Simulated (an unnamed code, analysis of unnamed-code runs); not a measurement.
# MgS (Fm-3m):V_Mg, thermodynamic levels from a 54-atom cell

Wanted: the transition levels of a vacancy in MgS (Fm-3m), from a cell of 54 host atoms with 1 Mg taken out.

Program: the unnamed code. Level of theory: place-levels on PBEsol runs: charge-transition levels and formation energies with image-charge correction and potential alignment at the atomic sites. Results are calculated unless marked as measured.

## Step 1: Set-up

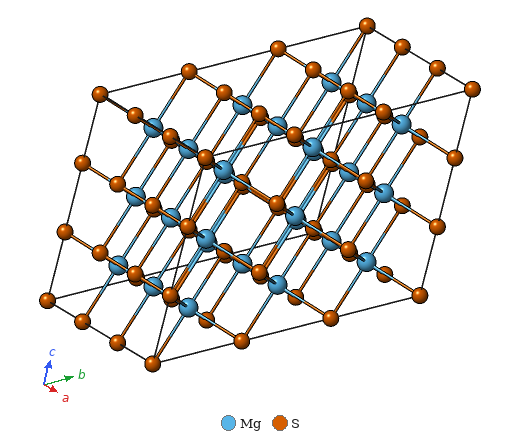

The starting structure, seen slightly off an axis (magnesium blue, sulfur orange). Bonds to atoms that aren't drawn are left out. Some periodic images of atoms are drawn too.

The cell holds 53 atoms: 26 Mg and 27 S. Its edges and angles: a = 10.992 Å, b = 10.992 Å, c = 10.992 Å, α = 60.0°, β = 60.0°, γ = 60.0°. It derives from MgS (space group Fm-3m). Nearest the centre at fractional (0.667, 0.667, 0.333): S28 at 2.59 Å, S32 at 2.59 Å, S44 at 2.59 Å, S46 at 2.59 Å, S34 at 2.59 Å, S50 at 2.59 Å, Mg49 at 3.66 Å, Mg47 at 3.66 Å.

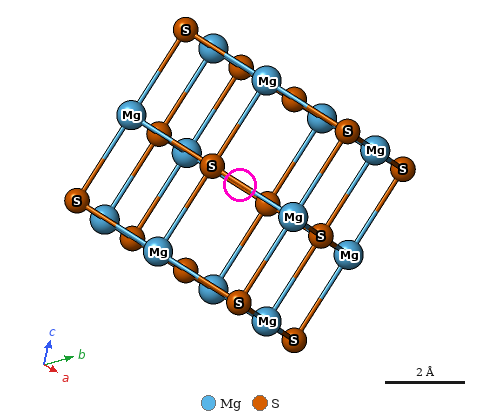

The atoms within 5 Å of the centre. A ring marks the centre wherever it is empty.

Coordinates:

```xyz
53
Lattice="0.0000 7.7729 7.7729 7.7729 0.0000 7.7729 7.7729 7.7729 0.0000" Properties=species:S:1:pos:R:3 pbc="T T T"
Mg    0.0000    0.0000    0.0000
S     2.5910    2.5910    2.5910
Mg    2.5910    2.5910    0.0000
S     5.1819    5.1819    2.5910
Mg    5.1819    5.1819    0.0000
S     7.7729    7.7729    2.5910
Mg    2.5910    0.0000    2.5910
S     5.1819    2.5910    5.1819
Mg    5.1819    2.5910    2.5910
S     7.7729    5.1819    5.1819
Mg    7.7729    5.1819    2.5910
S    10.3638    7.7729    5.1819
Mg    5.1819    0.0000    5.1819
S     7.7729    2.5910    7.7729
Mg    7.7729    2.5910    5.1819
S    10.3638    5.1819    7.7729
Mg   10.3638    5.1819    5.1819
S    12.9548    7.7729    7.7729
Mg    0.0000    2.5910    2.5910
S     2.5910    5.1819    5.1819
Mg    2.5910    5.1819    2.5910
S     5.1819    7.7729    5.1819
Mg    5.1819    7.7729    2.5910
S     7.7729   10.3638    5.1819
Mg    2.5910    2.5910    5.1819
S     5.1819    5.1819    7.7729
Mg    5.1819    5.1819    5.1819
S     7.7729    7.7729    7.7729
Mg    7.7729    7.7729    5.1819
S    10.3638   10.3638    7.7729
Mg    5.1819    2.5910    7.7729
S     7.7729    5.1819   10.3638
Mg    7.7729    5.1819    7.7729
S    10.3638    7.7729   10.3638
Mg   10.3638    7.7729    7.7729
S    12.9548   10.3638   10.3638
Mg    0.0000    5.1819    5.1819
S     2.5910    7.7729    7.7729
Mg    2.5910    7.7729    5.1819
S     5.1819   10.3638    7.7729
Mg    5.1819   10.3638    5.1819
S     7.7729   12.9548    7.7729
Mg    2.5910    5.1819    7.7729
S     5.1819    7.7729   10.3638
Mg    5.1819    7.7729    7.7729
S     7.7729   10.3638   10.3638
Mg    7.7729   10.3638    7.7729
S    10.3638   12.9548   10.3638
Mg    5.1819    5.1819   10.3638
S     7.7729    7.7729   12.9548
S    10.3638   10.3638   12.9548
Mg   10.3638   10.3638   10.3638
S    12.9548   12.9548   12.9548
```

Screening for the image-charge correction: ε∞ = 5.53, ε0 = 14.81, from a response run on this crystal (DFPT, PBEsol) at that run's own cell.

The cell's shortest repeat is 11.0 Å.

## Step 2: The runs of each charge state

Levels follow from differences of total energies between charge states, each relaxed by itself.

Each atom starts 0.05 Å or so off its site in a random direction: a symmetric start keeps its symmetry, and would miss off-centre moves and Jahn–Teller distortions. Forces are taken at the zone centre alone. The cell holds 1 electron more than the neutral one, with a uniform background that keeps it neutral on the whole. The electron count is odd, so at least one spin is unpaired; this run locks the moment at 1 μB.

The sampling was tested on the host first: at the k-points planned (1x1x1 Gamma-centred) its energy lies 0.124 eV an atom from the dense-mesh value, so the final energies take a denser sampling.

One of the inputs; charge, spin and start change from state to state.

File qm1_M1.relax_smeared/input.yaml:

```yaml
crystal:
  lattice:
    - [0.0, 2.59095128, 2.59095128]
    - [2.59095128, 0.0, 2.59095128]
    - [2.59095128, 2.59095128, 0.0]
  atoms:
    - { symbol: Mg, position: [0.0, 0.0, 0.0] }
    - { symbol: S, position: [0.5, 0.5, 0.5] }
  supercell: [3, 3, 3]
  defects: [{ vacancy: 50 }]
total_charge: -1
basis:
  ecutwfc: 420
  xc_grid: 2
hamiltonian:
  xc: pbesol
kpoints:
  mp_grid: { grid: [1, 1, 1] }
magnetization:
  spin_polarized: true
  initial_magnetization: 1
  spin_locking: { lock_magnetization: hard }
scf:
  occupations: { method: fermi_dirac, width: 0.01 }
  max_iter: 100
output:
  forces: true
  charged_corrections: { epsilon: 5.53, static_epsilon: 14.81 }
relax:
  f_tol: 0.01
  max_steps: 80
  random_displacement: { amplitude: 0.05, seed: 6245 }
checkpoint:
  write: "../qm1_M1.relax_smeared.run"
  compress: false
  write_wavefunctions: true
  write_every: 100000
```

Run with:

```
$ dft run input.yaml --threads 4 --pin off --max-ram 7536MiB --backend cpu --events-out ev --progress --plain --runs-dir out
```

Defect states can disperse in a cell of this size, so the energy is taken again at a 2×2×2 shifted mesh, on the relaxed structure.

The run of this state that the levels use, under PBEsol:

File qm1_M1.point/input.yaml:

```yaml
crystal:
  checkpoint: "../qm1_M1.relax_smeared.run"
  host: checkpoint
total_charge: -1
basis:
  ecutwfc: 420
  xc_grid: 2
hamiltonian:
  xc: pbesol
kpoints:
  mp_grid: { grid: [2, 2, 2], shift: [0.5, 0.5, 0.5] }
magnetization:
  spin_polarized: true
  initial_magnetization: 1
  spin_locking: { lock_magnetization: hard }
scf:
  occupations: { method: fermi_dirac, width: 0.01 }
  max_iter: 100
output:
  forces: true
  eigenvalues: true
  charged_corrections:
    epsilon: 5.53
    static_epsilon: 14.81
    defect_position: [0.666667, 0.666667, 0.333333]
  eigenstates: { localisation: true }
  populations: true
  efg: {}
checkpoint:
  read: "../qm1_M1.relax_smeared.run"
  write: "../qm1_M1.point.run"
  compress: false
  write_wavefunctions: false
  write_every: 100000
```

Relaxations under PBEsol at the zone centre alone; times on 4 threads of Arm Neoverse V2, shared host:

```
charge  moment (μB)  occupations    outcome  steps  largest displacement against the far atoms (Å)  time
    −1            1  fermi-dirac  converged      5                                            0.11  48 s
     0            0  fermi-dirac  converged      4                                            0.11  17 s
     0            2  fermi-dirac  converged      4                                            0.11  42 s
```

Single points under PBEsol at a 2×2×2 shifted mesh; times on 4 threads of Arm Neoverse V2, shared host:

```
charge  moment (μB)  occupations    outcome     time
    −1            1  fermi-dirac  converged  2.2 min
     0            0  fermi-dirac  converged     68 s
     0            2  fermi-dirac  converged  2.7 min
```

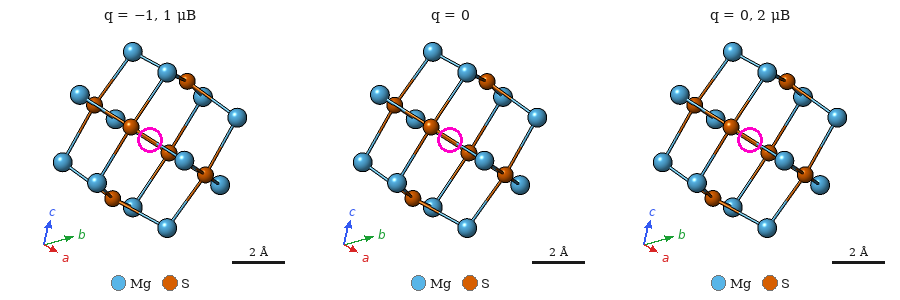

The structures near the centre after relaxation with PBEsol, by charge. A ring marks the centre wherever it is empty.

Distances (Å) from the ideal centre to the nearest atoms after relaxation with PBEsol:

```
charge  moment (μB)      1.      2.      3.      4.      5.      6.
    −1            1  S 2.70  S 2.70  S 2.70  S 2.70  S 2.70  S 2.70
     0            0  S 2.69  S 2.69  S 2.69  S 2.70  S 2.70  S 2.70
     0            2  S 2.69  S 2.69  S 2.70  S 2.70  S 2.70  S 2.70
```

## Step 3: Placing the levels, PBEsol

A charged cell interacts with its images and the background, and its potential has another zero than the host's. place-levels removes the first by a point-charge model, screened by the static dielectric constant since the ions have relaxed around the charge, and the second by comparing potentials at atoms far from the defect.

The host is a run of the defect-free crystal in the same cutoffs, grids and k-points, so that basis and sampling errors cancel in part in the differences. The host is run in a cell of 2 atoms on a matching mesh. Its band edges are searched through the zone by a band path, so the gap is smaller than, or equal to, that on the mesh. Chemical potentials are energies per atom of Mg (hcp), run with the same functional and cutoff.

File levels.point.yaml:

```yaml
host:
  run: host.point.run
states: [qm1_M1.point.run, q0.point.run, q0_M2.point.run]
geometry_from:
  qm1_M1.point.run: qm1_M1.relax_smeared.run
  q0.point.run: q0.relax_smeared.run
  q0_M2.point.run: q0_M2.relax_smeared.run
chemical_potentials:
  Mg:
    energy: -1912.053531
    dataset: "<sha256 of the dataset>"
epsilon: 5.53
static_epsilon: 14.81
vertical:
  - { from: qm1_M1.point.run, to: qm1_M1.point_neutral.run }
```

Run with:

```
$ dft place-levels levels.point.yaml -- --threads 4 --pin off --max-ram 7536MiB
```

Numbers of over 12 decimals in the logs are rounded to 6 here.

Log:

```text
[... repeated set-up lines and file paths are left out, and long positions are rounded to six places ...]
(0/-1) 0.152 eV above the valence edge, 2.575 eV under the conduction edge
formation energy of charge 0: +5.477 eV with the Fermi level at the valence edge
formation energy of charge -1: +5.629 eV with the Fermi level at the valence edge
vertical -1 to 0: no energy, since no alignment is typed
  the change from vertical[0].from (qm1_M1.point.run) to vertical[0].to (qm1_M1.point_neutral.run): by its potential at epsilon 5.53 it stands at 0.666 0.668 0.333, with an rms radius of about 5.8 Å (3.4 3.4 3.4 Å across the planes of the cell's vectors); [...]
  edges by pbesol, gap 2.727 eV; the host is sampled to repeats of 21.98 Å
  the defect's cells are sampled to repeats of 21.98 Å, like sampling
  charge 0: +0.000 eV for its dipole among its images, +0.000 omitted
  states[1] (q0.point.run): levels filled in part (TS 0.010 eV): its energy is of no whole electron's
  charge -1: -73673.6230 eV with its correction of +0.421 eV, at epsilon 14.81, aligned at sites: -0.2776 eV, mean over 21 atomic sites at or beyond 5.50 Å from the defect at [0.6667, 0.6667, 0.3333], with -0.000000 for the charge's moments and without [...]
  states[0] (qm1_M1.point.run): levels filled in part (TS 0.005 eV): its energy is of no whole electron's
  charge 0: states[2] (q0_M2.point.run) stands 0.065 eV higher, with a moment of 2.00 μB against 0.00
  states[2] (q0_M2.point.run): levels filled in part (TS 0.008 eV): its energy is of no whole electron's
  of states[1] (q0.point.run): its alignment with the host at atomic sites is doubtful: the cell is too small to show whether the defect's potential has decayed: take a larger one
  of states[0] (qm1_M1.point.run): it parts from the run at its places by a charge that spreads by about 3.4 Å along one vector (1.6 Å or more is wide), by its potential at epsilon 5.53, taken for that of held ions (one typed too small widens it), where the [...]
  of states[2] (q0_M2.point.run): its alignment with the host at atomic sites is doubtful: the cell is too small to show whether the defect's potential has decayed: take a larger one; [...]
  vertical[0].from (qm1_M1.point.run): levels filled in part (TS 0.005 eV): its energy is of no whole electron's
  of vertical[0].from (qm1_M1.point.run): it parts from the run at its places by a charge that spreads by about 3.4 Å along one vector (1.6 Å or more is wide), by its potential at epsilon 5.53, taken for that of held ions (one typed too small widens it), [...]
  vertical[0].to (qm1_M1.point_neutral.run): levels filled in part (TS 0.010 eV): its energy is of no whole electron's
```

Run time: 0.21 s. Hardware: 4 threads of Arm Neoverse V2, shared host.

Levels between the charges placed, in eV above the valence top:

```
        gap (eV)  (0/−1)
PBEsol      2.73    0.15
```

Corrections by state:

```
charge  moment (μB)  image terms and alignment (eV)  band filling (eV)  ε used  over the lowest of its charge, as the program ranks them, band filling apart (eV)
     0          0.0                           0.000                  -       -                                                                              0.000
    −1          1.0                           0.421                  -   14.81                                                                              0.000
     0          2.0                           0.000                  -       -                                                                              0.065
```

The charged structures listed were also run neutral, and place-levels reads from each pair, by the potential or the spins, how wide the charge is by which they differ; that can be the carrier of either run.

```
charge  rms radius (Å)  spread where it is widest against the cell (Å)  wide from (Å)  reading
    −1             5.8                                            3.37           1.55     wide
```

The neutral runs of these pairs need not share the spin of the lowest neutral state, and very wide values only mean spread over the cell.

From the program's caveats on the states, each cut to its opening words:

- charge 0, −1 (1 μB), 0 (2 μB): its alignment with the host at atomic sites is doubtful: the cell is too small to show whether the defect's potential has decayed: take a larger one
- charge −1 (1 μB): it parts from the run at its places by a charge that spreads by about 3.4 Å along one vector (1.6 Å or more is wide), by its potential at epsilon 5.53, taken [...]
- charge 0 (2 μB): its moments are held at its close (magnetization.spin_locking), by a field of 0.046 eV a Bohr magneton, and its energy and levels are of the state that this [...]

The host's formation energy from the elements is -1.493 eV per atom; it sets how far the chemical potentials can move.

Limit set by the element alone; other compounds of these elements are not counted. Chemical potentials from the elements' reference states: Mg 0.00 eV, S -2.99 eV. Formation energy by charge state (Mg-rich; gap 2.73 eV):

```
charge  at valence top (eV)  at conduction bottom (eV)  correction included (eV)
     0                 5.48                       5.48                      0.00
    −1                 5.63                       2.90                      0.42
```

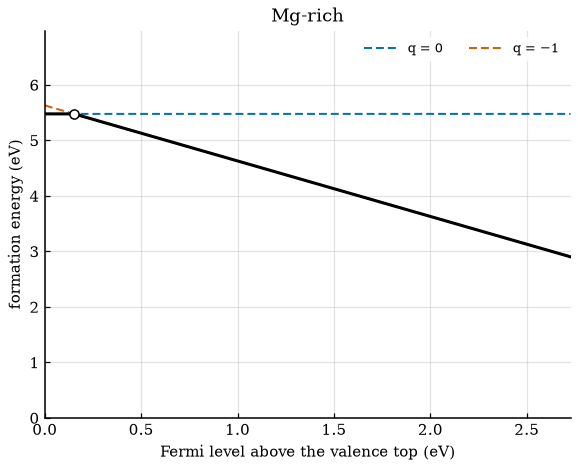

Formation energy against Fermi level; the thick line follows the lowest charge state and circles mark the transition levels.

Limit set by the element alone; other compounds of these elements are not counted. Chemical potentials from the elements' reference states: S 0.00 eV, Mg -2.99 eV. Formation energies (S-rich), with the Fermi level at the valence top and at the conduction bottom (gap 2.73 eV):

```
charge  at valence top (eV)  at conduction bottom (eV)  correction included (eV)
     0                 2.49                       2.49                      0.00
    −1                 2.64                      -0.08                      0.42
```

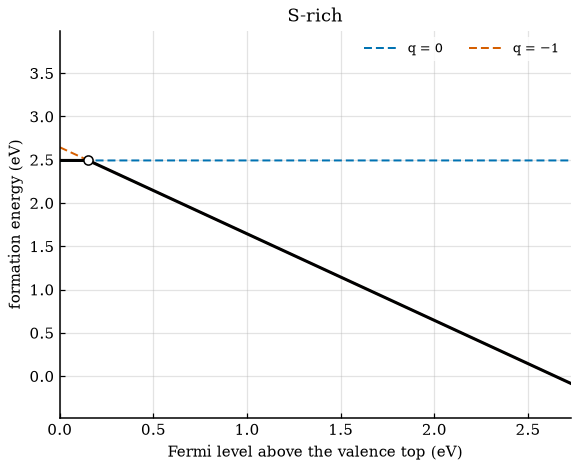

Formation energy against Fermi level; the thick line follows the lowest charge state and circles mark the transition levels.

The charge transition levels (eV, zero at the valence-band top of the host):

```
      conduction bottom  valence top
V_Mg               2.73         0.00
```

```
       level  energy (eV)
V_Mg  (0/−1)         0.15
```

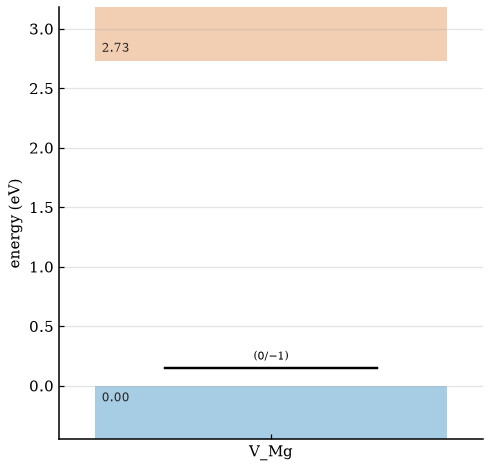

Charge transition levels. Shaded: valence and conduction bands.

## Step 4: Results

* gap of the host: 2.73 eV (PBEsol)
* level (0/minus 1): 0.15 eV above the valence top
* lowest of the charges placed, just above the valence top (0.02 eV): 0
* lowest of the charges placed, just below the conduction bottom (0.02 eV): −1
* lowest formation energy at mid-gap of the charges run, Mg-rich: 4.27 eV
* lowest formation energy at mid-gap of the charges run, S-rich: 1.28 eV

What this shows: Of the charges placed (−1 and 0), the lowest changes at 0.15 eV (0/−1) above the valence top, in a gap of 2.73 eV. (0/−1) lies nearer to a band edge than the share of the finite-size correction in it (0.42 eV), and that correction holds for a localised charge alone. Charges above 0 and below −1 were not placed, so these runs say nothing of levels that involve them. States placed: 0 at 0 μB and 2 μB; −1 at 1 μB. Other spin states or structures, where not listed, weren't placed. The program doubts the alignment of potentials for at least one state, a sign that the cell is small. Limits: PBEsol makes the gap too small and tends to spread out bound carriers; force components of up to 0.24 eV/Å remain in a run at the final settings.

[Logs are printed without paths, hosts, clocks, repeated set-up lines and the standing remarks that a program may print on its own settings, such as how far it seeks lower states.]

[Hosts, paths, dates, database ids (printed as entryN), source tags and the programs' standing remarks are cut or masked in the printed files.]

[Where a table of states has a column of steps, it counts the stored structures, which are thinned; the runs took as many ionic steps or more.]

[A defect's name tells the site on which it was built; relaxed atoms can leave that site.]

[For some hosts the program warned that the k-mesh of the response run may be too coarse for force constants and the static dielectric constant; such warnings are not shown here.]
